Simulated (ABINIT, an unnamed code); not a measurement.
System: KF (Carobbiite), space group Fm-3m.

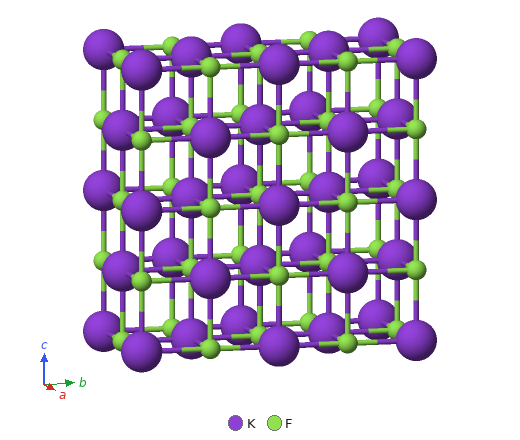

The structure (potassium purple, fluorine green). 1×2×2 conventional cells are drawn. Some periodic images of atoms are drawn too.

It takes space group Fm-3m (No. 225, cubic). Conventional cell: a = 5.158 Å, b = 5.158 Å, c = 5.158 Å, α = 90.00°, β = 90.00°, γ = 90.00°. Nearest to K lie 6 F at 2.58 Å. Nearest to F lie 6 K at 2.58 Å. Farther neighbours and most contacts between anions are not listed.

```cif
data_structure
_symmetry_space_group_name_H-M 'P 1'
_symmetry_Int_Tables_number 1
_cell_length_a 3.6475
_cell_length_b 3.6475
_cell_length_c 3.6475
_cell_angle_alpha 60.000
_cell_angle_beta 60.000
_cell_angle_gamma 60.000
_cell_volume 34.31
loop_
_atom_site_label
_atom_site_type_symbol
_atom_site_fract_x
_atom_site_fract_y
_atom_site_fract_z
_atom_site_occupancy
K1 K 0.00000 0.00000 0.00000 1
F2 F 0.50000 0.50000 0.50000 1
```

Level of theory: DFT LDA, scalar-relativistic, plane waves, PseudoDojo norm-conserving pseudopotentials, in the unnamed code. Run with cutoff 925.187 eV, 8×8×8 k-mesh, fixed occupations.

**Question.** Give the static dielectric tensor (ions relaxed, fixed cell) at this level of theory.

Cubic symmetry reduces a second-rank tensor to one number. Polar modes add to the electronic screening, so the static value lies above ε∞ (2.10 on average), here by 3.34. The static dielectric tensor (ions relaxed, fixed cell) is isotropic, 5.44.

Static dielectric tensor (ions relaxed, fixed cell):

```
5.44 0.00 0.00
0.00 5.44 0.00
0.00 0.00 5.44
```

The run (unnamed code, DFPT phonons and Raman tensors, LDA, KF, 2 atoms, k-mesh 8×8×8, cutoff 925.2 eV) took 54 s on 4 threads of Arm Neoverse V1, shared host.

[Host names and launcher messages were left out of these logs when they were recorded.]

[Logs are printed without paths, hosts, clocks, repeated set-up lines and the standing remarks that a program may print on its own settings, such as how far it seeks lower states.]

[Hosts, paths, dates, database ids (printed as entryN), source tags and the programs' standing remarks are cut or masked in the printed files.]
